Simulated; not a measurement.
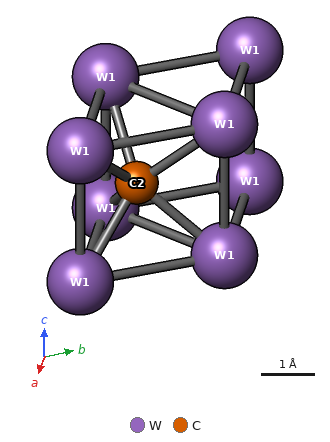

**Figure 1.** The starting structure (ball-and-stick view of the cell of the calculation, seen at an oblique angle; atoms are numbered from 1 in the order of the input). Near neighbours in the crystal (not all of them lie inside the picture): W has 6 C at 2.20 Å and 8 W at 2.84 to 2.91 Å; C has 6 W at 2.20 Å.

Geometry relaxation of WC

WC (2 atoms in the cell), computed with DFT PBE, scalar-relativistic, plane waves, PAW, no spin polarisation.

The structure derives from an entry of the Crystallography Open Database. Figures and captions count atoms from 1; the log counts them from 0 in places.

Input:
```yaml
crystal:
  lattice:
    - [2.9101377242, 0.0, 0.0]
    - [-1.4550688621, 2.5202531977, 0.0]
    - [0.0, 0.0, 2.8383987401]
  atoms:
    - { symbol: W, position: [0.0, 0.0, 0.0] }
    - { symbol: C, position: [0.6666666667, 0.3333333333, 0.5] }
basis:
  ecutwfc: 420
  ecutrho_ratio: 4
kpoints:
  mp_grid: { grid: [14, 14, 12] }
hamiltonian:
  xc: pbe
scf:
  occupations: { method: gaussian, width: 0.05 }
output:
  forces: true
  stress: true
  eigenvalues: true
relax:
  f_tol: 0.01
  max_steps: 60
  cell: { stress_tol: 0.04 }
```

Run on 8 threads of Arm Neoverse V1, 24 GiB of memory available, shared host.

Launch command:
```bash
dft run input.yaml --threads 8 --pin off --max-ram 15360MiB --backend cpu --events-out ev --progress --plain --runs-dir out
```

What the program printed:
```
Engine: dft, aarch64-unknown-linux-gnu
Pseudopotentials: kind: paw
Pseudopotential: W, paw, valence charge 14, recommended cutoff 420 eV (normal), W.paw
Pseudopotential: C, paw, valence charge 4, recommended cutoff 420 eV (normal), C.paw
Functional definition: PBE
  parameter kappa = 0.804
  parameter beta = 0.06672455060314922
  exchange = pbe_x(kappa = kappa, mu = beta*pi^2/3)
  correlation = pbe_c(beta = beta)
Crystal: 2 atoms, lattice volume = 20.818 Å³
Basis set: ecut = 420 eV, 405 PW (Γ), exchange–correlation on 40×40×40 points (8 copies of the dense FFT grid, shifted against one another)
Bands: 13, of which v1, the nominal top of the filled ones, is band 9 counted from 1 (8 counted from 0)
Symmetry: 12 space group operations
Space group: P-6m2 (ITA 187), of the structure as read, at distance tolerance 2.8e-5 Å
k-points: 168 of 2352 (time reversal used)
Non-local potential: W, projectors of the file, l = 0: 3, l = 1: 2, l = 2: 2, l = 3: 1
Non-local potential: C, projectors of the file, l = 0: 2, l = 1: 2, l = 2: 1
PAW form: soft (Blöchl's): semilocal exchange-correlation on the pseudo side does not see the compensation charge
PAW one-centre angular grid: W, 590 points (default); XC on 64 Gauss nodes
PAW one-centre angular grid: C, 110 points (default); XC on 64 Gauss nodes
Initial density: superposition of atomic densities (neutral atoms: chi_scale 0, normalization atom), corrected by the library's trained network
Initial wavefunctions: pseudopotential atomic-orbital guess
Functional: x = pbe(κ = 0.804, μ = 0.2195149727645171), c = pbe(β = 0.06672455060314922)
SCF iter   1: F=—  HF=-10636.052677 eV  |F-HF|=—  |Δ(HF+E_count)|=         —  Δρ=7.17e-3  dr2=2.47e-3  ethr=1.77e-3  ⟨swp⟩=5.8  Hψ=10930  notcnv=0
preconditioner: auto → none  [metal: Δε(μ)=0.037 eV  Ē_g=10.066 eV  σ=0.050 eV  W_gap=0.38  n_scr=8 (ndim 8)  ℏωp=25.7 eV  f_vac=0.000  D(μ)=0.34/eV (n_scr^D=0)  sad-step TF]
SCF iter   2: F=—  HF=-10636.055197 eV  |F-HF|=—  |Δ(HF+E_count)|=   2.52e-3  Δρ=4.16e-3  dr2=8.61e-4  ethr=1.37e-5  ⟨swp⟩=2.0  Hψ=4191  notcnv=0
SCF iter   3: F=—  HF=-10636.056237 eV  |F-HF|=—  |Δ(HF+E_count)|=   1.04e-3  Δρ=3.76e-4  dr2=2.66e-5  ethr=4.78e-6  ⟨swp⟩=2.3  Hψ=3269  notcnv=0
SCF iter   4: F=—  HF=-10636.056225 eV  |F-HF|=—  |Δ(HF+E_count)|=   1.26e-5  Δρ=1.32e-4  dr2=2.30e-6  ethr=1.48e-7  ⟨swp⟩=2.7  Hψ=3686  notcnv=0
iter 5 did not close the SCF: its close was put off for the readings that it lacked (scf_convergence_deferred on its scf_iter line)
SCF iter   5: F=-10636.056225 eV  HF=-10636.056225 eV  |F-HF|=5.99e-8  |Δ(HF+E_count)|=   2.95e-7  Δρ=2.43e-5  dr2=9.19e-8  ethr=1.28e-8  ⟨swp⟩=2.0  Hψ=3516  notcnv=0
SCF iter   6: F=-10636.056225 eV  HF=-10636.056225 eV  |F-HF|=3.04e-9  |Δ(HF+E_count)|=   3.22e-8  Δρ=5.46e-6  dr2=5.00e-9  ethr=5.11e-10  ⟨swp⟩=2.1  Hψ=8008  notcnv=0
SCF 1 converged in 6 iterations: F = -10636.056225 eV  dr2 = 5.00e-9
  greatest PAW one-centre occupation: 1.000 electrons in one spin orbital (limit 2), on the W atom at site 0 (counted from 0), in its partial waves of l = 0
relax step   1: F+E_penalty+E_count = -10636.05622500 eV  Δ(F+E_penalty+E_count) = +0.000e0 eV  max|allowed force component| = 1.665e-16 eV/Å  Δτ_max = 0.0000 Å  P = +4.392 GPa  Ω = 20.818 Å³  (6 SCF iters, dr2 threshold 1.00e-7 eV, accepted)
Crystal: 2 atoms, lattice volume = 21.192 Å³
Initial density: handed on by an earlier stage of this run
Initial wavefunctions: those handed on with the density
iter 1 solved again at ethr=1.63e-5 eV; its pass at ethr=3.10e-3 eV (dr2=2.93e-3 eV) is discarded
SCF iter   1: F=—  HF=-10636.057665 eV  |F-HF|=—  |Δ(HF+E_count)|=         —  Δρ=3.48e-3  dr2=2.93e-3  ethr=1.63e-5  ⟨swp⟩=1.9  Hψ=13364  notcnv=0
preconditioner: auto → none  [metal: Δε(μ)=0.027 eV  Ē_g=9.896 eV  σ=0.050 eV  W_gap=0.28  n_scr=8 (ndim 8)  ℏωp=25.5 eV  f_vac=0.000  D(μ)=0.36/eV (n_scr^D=0)]
SCF iter   2: F=—  HF=-10636.057068 eV  |F-HF|=—  |Δ(HF+E_count)|=   5.97e-4  Δρ=1.34e-3  dr2=4.66e-4  ethr=1.63e-5  ⟨swp⟩=1.6  Hψ=2520  notcnv=0
SCF iter   3: F=—  HF=-10636.056966 eV  |F-HF|=—  |Δ(HF+E_count)|=   1.02e-4  Δρ=1.71e-4  dr2=4.88e-6  ethr=2.59e-6  ⟨swp⟩=2.0  Hψ=2662  notcnv=0
SCF iter   4: F=—  HF=-10636.056960 eV  |F-HF|=—  |Δ(HF+E_count)|=   6.07e-6  Δρ=2.94e-5  dr2=6.92e-8  ethr=2.71e-8  ⟨swp⟩=2.2  Hψ=2949  notcnv=0
iter 5 did not close the SCF: its close was put off for the readings that it lacked (scf_convergence_deferred on its scf_iter line)
SCF iter   5: F=-10636.056960 eV  HF=-10636.056960 eV  |F-HF|=2.73e-10  |Δ(HF+E_count)|=   3.68e-8  Δρ=3.07e-6  dr2=6.81e-10  ethr=3.84e-10  ⟨swp⟩=2.5  Hψ=3394  notcnv=0
SCF iter   6: F=-10636.056960 eV  HF=-10636.056960 eV  |F-HF|=2.18e-11  |Δ(HF+E_count)|=  4.93e-10  Δρ=6.16e-7  dr2=1.67e-11  ethr=3.78e-12  ⟨swp⟩=1.1  Hψ=6085  notcnv=0
SCF 2 converged in 6 iterations: F = -10636.056960 eV  dr2 = 1.67e-11
relax step   2: F+E_penalty+E_count = -10636.05695966 eV  Δ(F+E_penalty+E_count) = -7.347e-4 eV  max|allowed force component| = 1.018e-16 eV/Å  Δτ_max = 0.0000 Å  P = -2.360 GPa  Ω = 21.192 Å³  energy of the carried Pulay correction = -7.214e-4 eV  (6 SCF iters, dr2 threshold 2.00e-7 eV, accepted)
Crystal: 2 atoms, lattice volume = 21.061 Å³
iter 1 solved again at ethr=1.43e-6 eV; its pass at ethr=3.10e-3 eV (dr2=2.57e-4 eV) is discarded
SCF iter   1: F=—  HF=-10636.058939 eV  |F-HF|=—  |Δ(HF+E_count)|=         —  Δρ=1.16e-3  dr2=2.84e-4  ethr=1.43e-6  ⟨swp⟩=2.0  Hψ=13773  notcnv=0
preconditioner: auto → none  [insulator: Δε(μ)=0.097 eV  Ē_g=9.959 eV  σ=0.050 eV  W_gap=0.62  n_scr=8 (ndim 8)  ℏωp=25.6 eV  f_vac=0.000  D(μ)=0.37/eV (n_scr^D=0)  ε∞_Penn≈7.6]
SCF iter   2: F=—  HF=-10636.058870 eV  |F-HF|=—  |Δ(HF+E_count)|=   6.97e-5  Δρ=4.31e-4  dr2=3.81e-5  ethr=1.43e-6  ⟨swp⟩=2.5  Hψ=2883  notcnv=0
SCF iter   3: F=—  HF=-10636.058859 eV  |F-HF|=—  |Δ(HF+E_count)|=   1.09e-5  Δρ=7.42e-5  dr2=8.69e-7  ethr=2.12e-7  ⟨swp⟩=2.3  Hψ=2828  notcnv=0
iter 4 did not close the SCF: its close was put off for the readings that it lacked (scf_convergence_deferred on its scf_iter line)
SCF iter   4: F=-10636.058859 eV  HF=-10636.058859 eV  |F-HF|=2.29e-9  |Δ(HF+E_count)|=   4.19e-9  Δρ=9.22e-6  dr2=6.43e-9  ethr=4.83e-9  ⟨swp⟩=2.3  Hψ=2892  notcnv=0
iter 5 did not close the SCF: its close was put off for the readings that it lacked (scf_convergence_deferred on its scf_iter line)
SCF iter   5: F=-10636.058859 eV  HF=-10636.058859 eV  |F-HF|=2.73e-11  |Δ(HF+E_count)|=   3.59e-9  Δρ=7.55e-7  dr2=3.62e-11  ethr=3.57e-11  ⟨swp⟩=2.6  Hψ=3388  notcnv=0
SCF iter   6: F=-10636.058859 eV  HF=-10636.058859 eV  |F-HF|=1.82e-12  |Δ(HF+E_count)|=  3.27e-11  Δρ=1.03e-7  dr2=6.34e-13  ethr=1.00e-12  ⟨swp⟩=1.0  Hψ=5348  notcnv=0
SCF 3 converged in 6 iterations: F = -10636.058859 eV  dr2 = 6.34e-13
relax step   3: F+E_penalty+E_count = -10636.05885880 eV  Δ(F+E_penalty+E_count) = -1.899e-3 eV  max|allowed force component| = 1.295e-16 eV/Å  Δτ_max = 0.0000 Å  P = -0.238 GPa  Ω = 21.061 Å³  energy of the carried Pulay correction = -4.698e-4 eV  (6 SCF iters, dr2 threshold 2.00e-7 eV, accepted)
Crystal: 2 atoms, lattice volume = 21.050 Å³
iter 1 solved again at ethr=6.69e-8 eV; its pass at ethr=3.10e-3 eV (dr2=1.20e-5 eV) is discarded
SCF iter   1: F=—  HF=-10636.058941 eV  |F-HF|=—  |Δ(HF+E_count)|=         —  Δρ=2.29e-4  dr2=1.38e-5  ethr=6.69e-8  ⟨swp⟩=2.0  Hψ=13293  notcnv=0
preconditioner: auto → none  [insulator: Δε(μ)=0.100 eV  Ē_g=9.964 eV  σ=0.050 eV  W_gap=0.56  n_scr=8 (ndim 8)  ℏωp=25.6 eV  f_vac=0.000  D(μ)=0.36/eV (n_scr^D=0)  ε∞_Penn≈7.6]
SCF iter   2: F=—  HF=-10636.058934 eV  |F-HF|=—  |Δ(HF+E_count)|=   6.97e-6  Δρ=8.07e-5  dr2=1.69e-6  ethr=6.69e-8  ⟨swp⟩=2.4  Hψ=2940  notcnv=0
iter 3 did not close the SCF: its close was put off for the readings that it lacked (scf_convergence_deferred on its scf_iter line)
SCF iter   3: F=-10636.058934 eV  HF=-10636.058934 eV  |F-HF|=1.67e-8  |Δ(HF+E_count)|=   4.29e-7  Δρ=1.38e-5  dr2=3.25e-8  ethr=9.37e-9  ⟨swp⟩=2.2  Hψ=2773  notcnv=0
iter 4 did not close the SCF: its close was put off for the readings that it lacked (scf_convergence_deferred on its scf_iter line)
SCF iter   4: F=-10636.058934 eV  HF=-10636.058934 eV  |F-HF|=3.27e-11  |Δ(HF+E_count)|=   3.45e-9  Δρ=2.38e-6  dr2=6.15e-10  ethr=1.80e-10  ⟨swp⟩=2.2  Hψ=3039  notcnv=0
iter 5 did not close the SCF: its close was put off for the readings that it lacked (scf_convergence_deferred on its scf_iter line)
SCF iter   5: F=-10636.058934 eV  HF=-10636.058934 eV  |F-HF|=0.00e0  |Δ(HF+E_count)|=  1.31e-10  Δρ=2.45e-7  dr2=6.19e-12  ethr=3.42e-12  ⟨swp⟩=2.3  Hψ=3346  notcnv=0
SCF iter   6: F=-10636.058934 eV  HF=-10636.058934 eV  |F-HF|=1.82e-12  |Δ(HF+E_count)|=  5.46e-12  Δρ=5.75e-8  dr2=2.31e-13  ethr=1.00e-12  ⟨swp⟩=1.0  Hψ=5040  notcnv=0
SCF 4 converged in 6 iterations: F = -10636.058934 eV  dr2 = 2.31e-13
relax step   4: F+E_penalty+E_count = -10636.05893375 eV  Δ(F+E_penalty+E_count) = -7.495e-5 eV  max|allowed force component| = 1.573e-16 eV/Å  Δτ_max = 0.0000 Å  P = +0.008 GPa  Ω = 21.050 Å³  energy of the carried Pulay correction = -4.495e-4 eV  (6 SCF iters, dr2 threshold 2.00e-7 eV, accepted)
Initial wavefunctions: pseudopotential atomic-orbital guess (no wavefunctions were taken with the density)
iter 1 solved again at ethr=7.00e-8 eV; its pass at ethr=3.10e-3 eV (dr2=1.26e-5 eV) is discarded
SCF iter   1: F=—  HF=-10636.059399 eV  |F-HF|=—  |Δ(HF+E_count)|=         —  Δρ=1.02e-4  dr2=1.42e-7  ethr=7.00e-8  ⟨swp⟩=3.1  Hψ=17109  notcnv=0
preconditioner: auto → none  [insulator: Δε(μ)=0.102 eV  Ē_g=9.964 eV  σ=0.050 eV  W_gap=0.56  n_scr=8 (ndim 8)  ℏωp=25.6 eV  f_vac=0.000  D(μ)=0.36/eV (n_scr^D=0)  ε∞_Penn≈7.6]
SCF iter   2: F=—  HF=-10636.059400 eV  |F-HF|=—  |Δ(HF+E_count)|=   1.66e-6  Δρ=5.06e-5  dr2=2.95e-8  ethr=7.91e-10  ⟨swp⟩=2.3  Hψ=3091  notcnv=0
SCF iter   3: F=—  HF=-10636.059401 eV  |F-HF|=—  |Δ(HF+E_count)|=   9.50e-7  Δρ=3.11e-6  dr2=2.08e-10  ethr=1.64e-10  ⟨swp⟩=2.1  Hψ=2963  notcnv=0
iter 4 did not close the SCF: its close was put off for the readings that it lacked (scf_convergence_deferred on its scf_iter line)
SCF iter   4: F=-10636.059401 eV  HF=-10636.059401 eV  |F-HF|=0.00e0  |Δ(HF+E_count)|=   3.07e-9  Δρ=1.81e-7  dr2=6.84e-12  ethr=1.16e-12  ⟨swp⟩=2.3  Hψ=3336  notcnv=0
iter 5 did not close the SCF: its close was put off for the readings that it lacked (scf_convergence_deferred on its scf_iter line)
SCF iter   5: F=-10636.059401 eV  HF=-10636.059401 eV  |F-HF|=5.46e-12  |Δ(HF+E_count)|=  1.82e-12  Δρ=5.09e-8  dr2=2.96e-13  ethr=1.00e-12  ⟨swp⟩=1.0  Hψ=2184  notcnv=0
iter 6 did not close the SCF: its close was put off for the readings that it lacked (scf_convergence_deferred on its scf_iter line)
SCF iter   6: F=-10636.059401 eV  HF=-10636.059401 eV  |F-HF|=9.09e-12  |Δ(HF+E_count)|=  3.64e-12  Δρ=6.60e-9  dr2=3.11e-15  ethr=1.00e-12  ⟨swp⟩=1.0  Hψ=2184  notcnv=0
iter 7 did not close the SCF: its close was put off for the readings that it lacked (scf_convergence_deferred on its scf_iter line)
SCF iter   7: F=-10636.059401 eV  HF=-10636.059401 eV  |F-HF|=0.00e0  |Δ(HF+E_count)|=  3.64e-12  Δρ=1.47e-9  dr2=3.70e-16  ethr=1.00e-12  ⟨swp⟩=1.0  Hψ=2184  notcnv=0
SCF iter   8: F=-10636.059401 eV  HF=-10636.059401 eV  |F-HF|=1.82e-12  |Δ(HF+E_count)|=    0.00e0  Δρ=3.92e-10  dr2=8.19e-18  ethr=1.00e-12  ⟨swp⟩=2.7  Hψ=6127  notcnv=0
SCF 5 converged in 8 iterations: F = -10636.059401 eV  dr2 = 8.19e-18
relax step   5: F+E_penalty+E_count = -10636.05940126 eV  Δ(F+E_penalty+E_count) = -4.675e-4 eV  max|allowed force component| = 1.018e-16 eV/Å  Δτ_max = 0.0000 Å  P = +0.029 GPa  Ω = 21.050 Å³  stress off target by 3.44e-2 GPa  SCF on the basis re-selected at this cell (its energy is not comparable with the rows above)  (8 SCF iters)
```

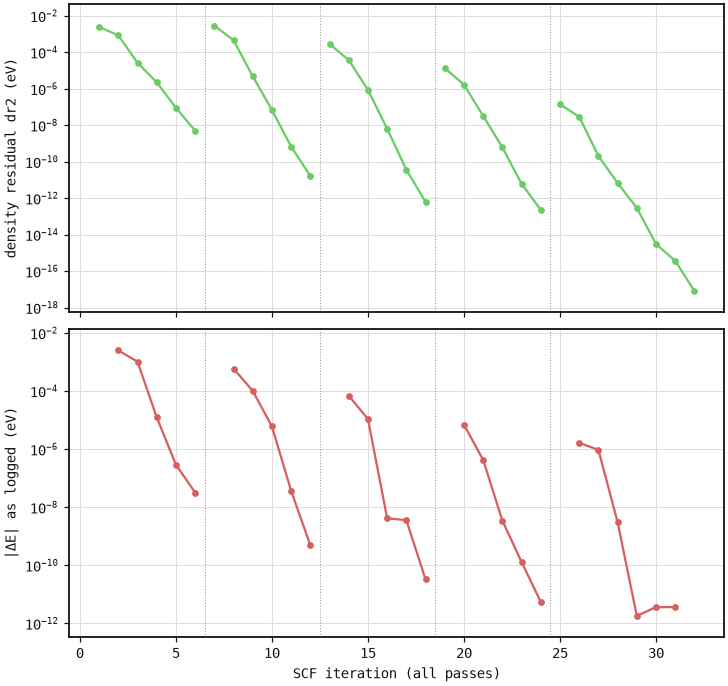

**Figure 2.** Convergence of the self-consistent field: density residual dr2 and size of the energy change against the SCF iteration. The dotted lines part the SCF passes of the relaxation: geometry steps, rejected trials and re-solves on a re-selected basis. The 5 passes take 6 to 8 iterations each, 32 in all.

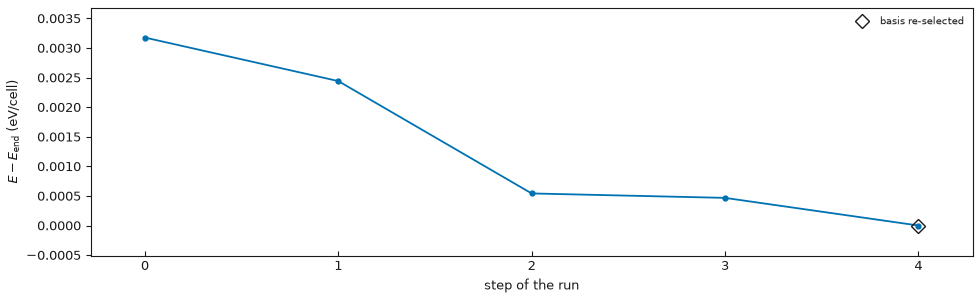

**Figure 3.** Progress of the relaxation, step by step (the first geometry is step 0 here and step 1 in the log). After 3 geometry steps the energy has fallen by 2.7 meV per cell of the calculation. All forces vanish by symmetry, so only the cell relaxes. The pressure goes from 4.39 to 0.03 GPa. The atoms keep their places relative to the cell (all moves are under 0.005 Å). A last SCF at the same geometry on a re-selected plane-wave basis shifts the energy by −0.5 meV per cell of the calculation.

```
basis re-selected at this cell: Δ(F+E_penalty+E_count) = -4.675e-4 eV, ΔP = +0.021 GPa vs the last step (what re-selecting the basis moved, of the pressure what is left beyond the Pulay correction that the steps carried, after the strain that the cell walked since its last selection, with what the two solves' SCF thresholds leave and, on support functions, any second-order correction that the steps lacked; it is no measure of the basis error at this ecutwfc). This SCF's stress stands 3.44e-2 GPa from its target on what of the cell is left free (relax.cell.stress_tol is 4.00e-2 GPa) and its largest allowed force component is 1.02e-16 eV/Å (relax.f_tol is 1.00e-2 eV/Å): within both
SCF converged after 8 iterations
Free energy (F): -10636.059401 eV
Harris-Foulkes:  -10636.059401 eV  (|F-HF|=1.82e-12)
Internal energy: -10636.058946 eV  (E = F + TS)
E sigma→0 (E₀):  -10636.059173 eV
Entropy (-TS):   -0.000456 eV (-0.228 meV/atom)
Fermi energy:    20.218456 eV
--- Per-component energies (eV) ---
  E_band       = -64.152937
  E_kinetic    = 540.741341
  E_local      = -675.051941  (includes V_loc(G=0)·N_el)
  E_nonlocal   = 25.346501
  E_hartree    = 237.850279
  E_xc         = -316.187716
  E_vxc        = -299.961095  (∫ρ·V_xc dr)
  E_paw        = -8661.046406  (= ΣΔE_a)
  E_vpaw       = -130.928244  (= ΣTr[D̂ρ^β])
  E_aug_tail   = -0.000056  (compensation charges beyond the density's cutoff)
  E_ewald      = -1787.710948
  E_smearing   = -0.000456  (= −TS)
  E_closure    = 0.000000  (closes the sum)
  Σ components = -10636.059401   (vs F -10636.059401, Δ=0.00e0)
--- Forces (eV/Å), atoms counted from 1 ---
  atom   1  W     -0.00000000     0.00000000     0.00000000
  atom   2  C     -0.00000000     0.00000000     0.00000000
  max |Σ_I F_I| component: 3.89e-16 eV/Å
--- Stress (GPa, compression-positive) ---
        0.026089      -0.000000      -0.000000
       -0.000000       0.026089      -0.000000
       -0.000000       0.000000       0.034396
  P = ⅓ Tr σ = 0.0289 GPa (0.289 kbar)
--- Band table (eV; the first three rows and the last of 168) ---
  k-point 0: bands = ["-53.7127", "-17.7273", "-17.6330", "-17.6330", "5.9130", "16.0191", "16.9600", "16.9600", "20.3435", "23.4190", "23.4190", "25.7877", "25.7877"]
  k-point 1: bands = ["-53.7101", "-17.7774", "-17.6287", "-17.6287", "6.0796", "15.9292", "17.0360", "17.0360", "20.3209", "22.8584", "22.8584", "26.1131", "26.1131"]
  k-point 2: bands = ["-53.7030", "-17.9125", "-17.6169", "-17.6169", "6.5595", "15.5283", "17.2536", "17.2536", "20.4996", "21.8334", "21.8334", "26.3788", "26.3788"]
  k-point 167: bands = ["-53.6142", "-18.2588", "-18.1347", "-18.0143", "9.3599", "13.2309", "14.8614", "18.5860", "19.5964", "24.6371", "26.4611", "27.4866", "29.3133"]
--- Relaxed structure (4 steps of the walk, 4 accepted, 1 SCFs on fresh bases) ---
  F+E_penalty+E_count = -10636.05940126 eV   max|allowed force component| = 1.018e-16 eV/Å   (the final SCF, on the basis selected at the relaxed cell)
  cell:  # Å, volume = 21.0502 Å³
    - [2.9216366204645294, 6.383169685275626e-19, -3.8661203741634627e-19]
    - [-1.4608183102322647, 2.5302115339491973, 1.9330601870817456e-19]
    - [-3.770815074413318e-19, 1.4572641340821538e-33, 2.8475619974406854]
  atoms:
    - { symbol: W, position: [-3.700743415524894e-17, 5.4511587496785805e-33, 6.520219586446854e-35] }
    - { symbol: C, position: [0.6666666666666666, 0.3333333333333333, 0.5] }
```

Trajectory as extended XYZ (Å, eV, eV/Å), 5 frames, from step=1 to step=5:
```
2
Lattice="2.9101 0.0000 0.0000 -1.4551 2.5203 0.0000 0.0000 0.0000 2.8384" Properties=species:S:1:pos:R:3:forces:R:3 step=1 energy=-10636.05623 pressure_GPa=4.39
W     0.0000    0.0000    0.0000    0.0000   0.0000   0.0000
C     1.4551    0.8401    1.4192    0.0000   0.0000   0.0000
2
Lattice="2.9329 0.0000 0.0000 -1.4664 2.5399 0.0000 0.0000 0.0000 2.8448" Properties=species:S:1:pos:R:3:forces:R:3 step=2 energy=-10636.05696 pressure_GPa=-2.36
W     0.0000    0.0000    0.0000    0.0000   0.0000   0.0000
C     1.4664    0.8466    1.4224    0.0000   0.0000   0.0000
2
Lattice="2.9210 0.0000 0.0000 -1.4605 2.5296 0.0000 0.0000 0.0000 2.8503" Properties=species:S:1:pos:R:3:forces:R:3 step=3 energy=-10636.05886 pressure_GPa=-0.24
W     0.0000    0.0000    0.0000    0.0000   0.0000   0.0000
C     1.4605    0.8432    1.4252    0.0000   0.0000   0.0000
2
Lattice="2.9216 0.0000 0.0000 -1.4608 2.5302 0.0000 0.0000 0.0000 2.8476" Properties=species:S:1:pos:R:3:forces:R:3 step=4 energy=-10636.05893 pressure_GPa=0.01
W     0.0000    0.0000    0.0000    0.0000   0.0000   0.0000
C     1.4608    0.8434    1.4238    0.0000   0.0000   0.0000
2
Lattice="2.9216 0.0000 0.0000 -1.4608 2.5302 0.0000 0.0000 0.0000 2.8476" Properties=species:S:1:pos:R:3:forces:R:3 step=5 energy=-10636.05940 pressure_GPa=0.03
W     0.0000    0.0000    0.0000    0.0000   0.0000   0.0000
C     1.4608    0.8434    1.4238    0.0000   0.0000   0.0000
```

Key numbers:

- outcome: converged
- space group (tolerance 0.01 Å): P-6m2 (187)
- electrons treated: 18
- free energy: −10636.0594 eV
- Fermi energy: 20.218 eV
- gap on the k-point mesh: none (metallic)
- pressure: 0.03 GPa
- final volume: 21.05 Å³
- largest force (length of the vector) at the end: under 0.001 eV/Å
- final cell: a = 2.922 Å, b = 2.922 Å, c = 2.848 Å, α = 90.00°, β = 90.00°, γ = 120.00°
- wall time: 4 s (CPU time 27 s)
- peak memory: 0.41 GiB

Spin–orbit coupling is left out, which matters for W.
